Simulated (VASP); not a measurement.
**CoSi: a series over U**

Wanted: how far the results for CoSi hang on the Hubbard correction. The start is a cell from a database of measured crystal structures.

Method: PBEsol, spin-polarised from a ferromagnetic start; plane waves and PAW (Co, Si), in the first sound run; inputs show where later runs differ, in VASP 6.6.1.

The database entry behind the starting cell differs from later determinations by our own check (0.1 to 0.3 % short, probably kX units), so it need not match the best structure at ambient conditions.

## (1) Starting point

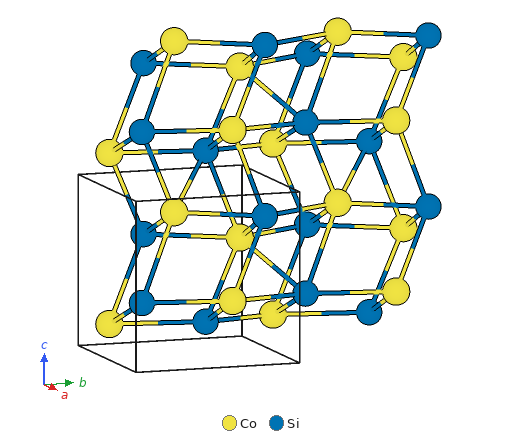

The cell as given, slightly off an axis (cobalt yellow, silicon blue). 1×2×2 cells are drawn.

As a file:

```cif
data_structure
_symmetry_space_group_name_H-M 'P2_13'
_symmetry_Int_Tables_number 198
_cell_length_a 4.4380
_cell_length_b 4.4380
_cell_length_c 4.4380
_cell_angle_alpha 90.000
_cell_angle_beta 90.000
_cell_angle_gamma 90.000
_cell_volume 87.41
loop_
_atom_site_label
_atom_site_type_symbol
_atom_site_symmetry_multiplicity
_atom_site_Wyckoff_symbol
_atom_site_fract_x
_atom_site_fract_y
_atom_site_fract_z
_atom_site_occupancy
Co1 Co 4 a 0.86000 0.64000 0.36000 1
Si1 Si 4 a 0.15700 0.34300 0.65700 1
```

## (2) Series over U, start order fm, U 0

U penalises partly filled orbitals; repeating the run over U shows how far moments and gap depend on it.

INCAR

```
SYSTEM = CoSi
PREC = Normal
ENCUT = 350
EDIFF = 1E-06
NELM = 150
ISMEAR = 0
SIGMA = 0.05
LREAL = .FALSE.
ALGO = Normal
GGA = PS
NBANDS = 40
ISPIN = 2
MAGMOM = 2 2 2 2 0 0 0 0
LASPH = .TRUE.
LMAXMIX = 4
LORBIT = 11
LWAVE = .FALSE.
LCHARG = .FALSE.
AMIX = 0.2
BMIX = 1E-04
AMIX_MAG = 0.8
BMIX_MAG = 1E-04
NEDOS = 1200
```

POSCAR

```
CoSi
1.0
    4.4380000000      0.0000000000      0.0000000000
    0.0000000000      4.4380000000      0.0000000000
    0.0000000000      0.0000000000      4.4380000000
Co Si
4 4
Direct
    0.8600000000      0.6400000000      0.3600000000
    0.6400000000      0.3600000000      0.8600000000
    0.3600000000      0.8600000000      0.6400000000
    0.1400000000      0.1400000000      0.1400000000
    0.1570000000      0.3430000000      0.6570000000
    0.3430000000      0.6570000000      0.1570000000
    0.6570000000      0.1570000000      0.3430000000
    0.8430000000      0.8430000000      0.8430000000
```

KPOINTS

```
Automatic mesh
0
Gamma
4 4 4
0 0 0
```

Potentials, in the order of the species: Co and Si (PBE family, release 64).

On the command line:

```bash
$ mpirun -np 1 vasp_std
```

The program printed:

```text
[banner, memory and clock lines left out]
running    1 mpi-ranks, on    1 nodes
 distrk:  each k-point on    1 cores,    1 groups
 distr:  one band on    1 cores,    1 groups

 POSCAR found type information on POSCAR CoSi
 POSCAR found :  2 types and       8 ions
|                                                                             |
|               ----> ADVICE to this user running VASP <----                  |
|                                                                             |
|     You enforced a specific xc type in the INCAR file but a different       |
|     [... a line on the potential file left out ...]
|     I HOPE YOU KNOW WHAT YOU ARE DOING!                                     |
|                                                                             |

 LDA part: xc-table for (Slater+PW92), standard interpolation
 POSCAR, INCAR and KPOINTS ok, starting setup
 FFT: planning ... GRIDC
 FFT: planning ... GRID_SOFT
 FFT: planning ... GRID
 WAVECAR not read
 entering main loop
       N       E                     dE             d eps       ncg     rms          rms(c)
DAV:   1     0.283886751426E+03    0.28389E+03   -0.16441E+04  1760   0.109E+03
DAV:   2    -0.428271382491E+02   -0.32671E+03   -0.30537E+03  1768   0.285E+02
DAV:   3    -0.643228538495E+02   -0.21496E+02   -0.20510E+02  2112   0.878E+01
DAV:   4    -0.649573274475E+02   -0.63447E+00   -0.63188E+00  2080   0.143E+01
DAV:   5    -0.649810414775E+02   -0.23714E-01   -0.23709E-01  2312   0.258E+00    0.312E+01
DAV:   6    -0.605807542187E+02    0.44003E+01   -0.28153E+01  2208   0.699E+01    0.148E+01
DAV:   7    -0.598711080475E+02    0.70965E+00   -0.41288E+00  2248   0.273E+01    0.105E+01
DAV:   8    -0.597780251587E+02    0.93083E-01   -0.92252E-01  2560   0.777E+00    0.458E+00
DAV:   9    -0.597665145562E+02    0.11511E-01   -0.13863E-01  2312   0.392E+00    0.235E+00
DAV:  10    -0.597537602723E+02    0.12754E-01   -0.11618E-02  1960   0.653E-01    0.101E+00
DAV:  11    -0.597520395072E+02    0.17208E-02   -0.26722E-03  2568   0.474E-01    0.467E-01
DAV:  12    -0.597517642964E+02    0.27521E-03   -0.27923E-03  2360   0.524E-01    0.200E-01
DAV:  13    -0.597518062150E+02   -0.41919E-04   -0.54299E-04  2040   0.178E-01    0.804E-02
DAV:  14    -0.597518197677E+02   -0.13553E-04   -0.47558E-05  2152   0.589E-02    0.337E-02
DAV:  15    -0.597518230406E+02   -0.32728E-05   -0.17670E-05  2280   0.427E-02    0.190E-02
DAV:  16    -0.597518199620E+02    0.30785E-05   -0.30104E-06  1472   0.160E-02    0.630E-03
DAV:  17    -0.597518196285E+02    0.33350E-06   -0.90151E-07   888   0.108E-02
   1 F= -.59751820E+02 E0= -.59750071E+02  d E =-.349632E-02  mag=     0.0003
```

Run time: 26 s. Hardware: 1 MPI rank of AMD EPYC 9R14 (Zen 4), shared host; peak memory 0.12 GiB.

Lines that name or quote the potential files are left out of all logs, and their timing lines are given in words.

From OUTCAR (step 2):

```text
ion  position               nearest neighbor table
   1  0.860  0.640  0.360-   5 2.28   6 2.33   7 2.33   8 2.33   7 2.47   8 2.47   6 2.47   2 2.72
                             2 2.72   4 2.72   4 2.72   3 2.72   3 2.72
   2  0.640  0.360  0.860-   6 2.28   5 2.33   7 2.33   8 2.33   5 2.47   7 2.47   8 2.47   1 2.72
                             1 2.72   3 2.72   3 2.72   4 2.72   4 2.72
   3  0.360  0.860  0.640-   7 2.28   6 2.33   5 2.33   8 2.33   6 2.47   5 2.47   8 2.47   4 2.72
                             2 2.72   2 2.72   4 2.72   1 2.72   1 2.72
   4  0.140  0.140  0.140-   8 2.28   6 2.33   7 2.33   5 2.33   6 2.47   5 2.47   7 2.47   1 2.72
                             3 2.72   3 2.72   1 2.72   2 2.72   2 2.72
   5  0.157  0.343  0.657-   1 2.28   2 2.33   3 2.33   4 2.33   3 2.47   4 2.47   2 2.47   8 2.75
                             6 2.75   6 2.75   8 2.75   7 2.75   7 2.75
   6  0.343  0.657  0.157-   2 2.28   1 2.33   3 2.33   4 2.33   1 2.47   3 2.47   4 2.47   8 2.75
                             5 2.75   5 2.75   7 2.75   7 2.75   8 2.75
   7  0.657  0.157  0.343-   3 2.28   2 2.33   1 2.33   4 2.33   2 2.47   1 2.47   4 2.47   8 2.75
                             8 2.75   5 2.75   6 2.75   6 2.75   5 2.75
   8  0.843  0.843  0.843-   4 2.28   2 2.33   3 2.33   1 2.33   2 2.47   1 2.47   3 2.47   5 2.75
                             6 2.75   7 2.75   7 2.75   5 2.75   6 2.75

  LATTYP: Found a simple cubic cell.
 ALAT       =     4.4380000000

 Subroutine GETGRP returns: Found 12 space group operations
 (whereof  3 operations were pure point group operations)

The static configuration has the point symmetry C_3 .
 The point group associated with its full space group is T   .

 Found     11 irreducible k-points:

   k-points           NKPTS =     11   k-points in BZ     NKDIM =     11   number of bands    NBANDS=     40

   dimension x,y,z NGX =    20 NGY =   20 NGZ =   20
   dimension x,y,z NGXF=    40 NGYF=   40 NGZF=   40

   ENCUT  =  350.0 eV  25.72 Ry    5.07 a.u.   6.77  6.77  6.77*2*pi/ulx,y,z

   NELECT =      52.0000    total number of electrons

 k-points in reciprocal lattice and weights: Automatic mesh
   0.00000000  0.00000000  0.00000000       0.016
   0.25000000  0.00000000  0.00000000       0.094
   0.50000000  0.00000000  0.00000000       0.047
   0.25000000  0.25000000  0.00000000       0.188
   0.50000000  0.25000000  0.00000000       0.094
  -0.25000000  0.50000000  0.00000000       0.094
   0.50000000  0.50000000  0.00000000       0.047
   0.25000000  0.25000000  0.25000000       0.125
   0.50000000  0.25000000  0.25000000       0.188
   0.50000000  0.50000000  0.25000000       0.094
   0.50000000  0.50000000  0.50000000       0.016

 average (electrostatic) potential at core
       1 -76.2107       2 -76.2107       3 -76.2107       4 -76.2107       5 -77.4769
       6 -77.4769       7 -77.4769       8 -77.4769

 E-fermi :  11.9424

 spin component 1
 k-point     1 :       0.0000    0.0000    0.0000
  band No.  band energies     occupation
    ...
     23      11.1816      1.00000
     24      11.1816      1.00000
     25      11.9395      0.53236
     26      11.9395      0.53236
     27      11.9395      0.53236
     28      14.4272      0.00000
     29      14.4272      0.00000
     30      14.4272      0.00000
     31      14.8833      0.00000
     32      14.8833      0.00000
    ...

 k-point     2 :       0.2500    0.0000    0.0000
  band No.  band energies     occupation
    ...
     22      11.0767      1.00000
     23      11.1894      1.00000
     24      11.2991      1.00000
     25      11.6221      1.00000
     26      11.7719      1.00000
     27      12.6822      0.00000
     28      13.5859      0.00000
     29      13.6060      0.00000
     30      13.8711      0.00000
     31      14.3371      0.00000
    ...

 k-point     3 :       0.5000    0.0000    0.0000
  band No.  band energies     occupation
    ...
     22      10.9112      1.00000
     23      11.2816      1.00000
     24      11.2816      1.00000
     25      11.4788      1.00000
     26      11.4788      1.00000
     27      12.9423      0.00000
     28      12.9423      0.00000
     29      13.4152      0.00000
     30      13.4152      0.00000
     31      16.2504      0.00000
    ...

 k-point     4 :       0.2500    0.2500    0.0000
  band No.  band energies     occupation
    ...
     22      10.8405      1.00000
     23      11.0945      1.00000
     24      11.2693      1.00000
     25      11.4502      1.00000
     26      11.7992      0.99997
     27      12.7287      0.00000
     28      13.5716      0.00000
     29      13.8916      0.00000
     30      14.0139      0.00000
     31      14.3771      0.00000
    ...

 k-point     5 :       0.5000    0.2500    0.0000
  band No.  band energies     occupation
    ...
     22      10.6929      1.00000
     23      11.0840      1.00000
     24      11.0840      1.00000
     25      11.5699      1.00000
     26      11.5699      1.00000
     27      13.1104      0.00000
     28      13.1104      0.00000
     29      14.1219      0.00000
     30      14.1219      0.00000
     31      14.6427      0.00000
    ...

 k-point     6 :      -0.2500    0.5000    0.0000
  band No.  band energies     occupation
    ...
     22      10.7011      1.00000
     23      11.1198      1.00000
     24      11.1198      1.00000
     25      11.6360      1.00000
     26      11.6360      1.00000
     27      12.8237      0.00000
     28      12.8237      0.00000
     29      14.2522      0.00000
     30      14.2522      0.00000
     31      14.7235      0.00000
    ...

  Total       -4.0078301     -4.0078301     -4.0078301      0.0000000      0.0000000      0.0000000
  in kB      -73.4611946    -73.4611946    -73.4611946      0.0000000      0.0000000      0.0000000
  external PRESSURE =     -73.4611946 kB  Pullay stress =       0.0000000 kB

  energy-cutoff  :      350.00
  volume of cell :       87.41
      direct lattice vectors                 reciprocal lattice vectors
     4.438000000  0.000000000  0.000000000     0.225326724  0.000000000  0.000000000
     0.000000000  4.438000000  0.000000000     0.000000000  0.225326724  0.000000000
     0.000000000  0.000000000  4.438000000     0.000000000  0.000000000  0.225326724

 POSITION                                       TOTAL-FORCE (eV/Angst)
 -----------------------------------------------------------------------------------
      3.81668      2.84032      1.59768        -0.140673      0.140673     -0.140673
      2.84032      1.59768      3.81668         0.140673     -0.140673     -0.140673
      1.59768      3.81668      2.84032        -0.140673     -0.140673      0.140673
      0.62132      0.62132      0.62132         0.140673      0.140673      0.140673
      0.69677      1.52223      2.91577         0.036915     -0.036915      0.036915
      1.52223      2.91577      0.69677        -0.036915      0.036915      0.036915
      2.91577      0.69677      1.52223         0.036915      0.036915     -0.036915
      3.74123      3.74123      3.74123        -0.036915     -0.036915     -0.036915
 -----------------------------------------------------------------------------------
    total drift:                                0.000001      0.000004     -0.000000

  FREE ENERGIE OF THE ION-ELECTRON SYSTEM (eV)
  ---------------------------------------------------
  free  energy   TOTEN  =       -59.7518196285 eV

  energy  without entropy=      -59.7483233094  energy(sigma->0) =      -59.75007147

 total charge
# of ion       s       p       d       tot
------------------------------------------
    1        0.436   0.618   7.559   8.613
    2        0.436   0.618   7.559   8.613
    3        0.436   0.618   7.559   8.613
    4        0.436   0.618   7.559   8.613
    5        0.728   0.880   0.000   1.607
    6        0.728   0.880   0.000   1.607
    7        0.728   0.880   0.000   1.607
    8        0.728   0.880   0.000   1.607
--------------------------------------------------
tot          4.656   5.990  30.237  40.883

 magnetization (x)
# of ion       s       p       d       tot
------------------------------------------
    1       -0.000   0.000   0.000   0.000
    2       -0.000   0.000   0.000   0.000
    3       -0.000   0.000   0.000   0.000
    4       -0.000   0.000   0.000   0.000
    5       -0.000  -0.000   0.000  -0.000
    6       -0.000  -0.000   0.000  -0.000
    7       -0.000  -0.000   0.000  -0.000
    8       -0.000  -0.000   0.000  -0.000
--------------------------------------------------
tot         -0.000  -0.000   0.000   0.000

[... 6 further parts left out ...]
```

The k-mesh is coarse for a metal. The PAW data sets were made with PBE, which is usual practice but a small mismatch for other functionals.

This step gave:

| Item | Value |
| --- | --- |
| electronic steps | 17 |
| electrons | 52 |
| free energy (TOTEN) | -59.7518 eV |
| energy at zero smearing | -59.7501 eV |
| Fermi energy | 11.94 eV |
| metallic | yes |

The spin moment in the PAW sphere vanishes on all atoms.

Force by atom:

```csv
atom,x (eV/Å),y (eV/Å),z (eV/Å),size
Co1,-0.141,0.141,-0.141,0.244
Co2,0.141,-0.141,-0.141,0.244
Co3,-0.141,-0.141,0.141,0.244
Co4,0.141,0.141,0.141,0.244
Si5,0.037,-0.037,0.037,0.064
Si6,-0.037,0.037,0.037,0.064
Si7,0.037,0.037,-0.037,0.064
Si8,-0.037,-0.037,-0.037,0.064
```

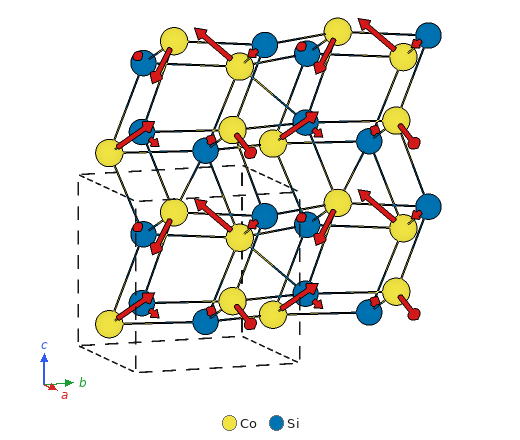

Force as arrows, the longest 0.244 eV/Å. 1×2×2 cells are drawn.

Energy at zero smearing: -59.75007 eV.

(Continued in part 2 of 4.)

[Lines on the potential files, build, host, timing and source positions are cut from VASP's logs without a mark.]

[Logs are printed without paths, hosts, clocks, repeated set-up lines and the standing remarks that a program may print on its own settings, such as how far it seeks lower states.]

[Hosts, paths, dates, database ids (printed as entryN), source tags and the programs' standing remarks are cut or masked in the printed files.]

[Runs that stopped without an error message from VASP are left out.]

[In band tables of VASP the shares of atoms and orbitals are scaled to a sum of 1 inside the atoms' spheres.]
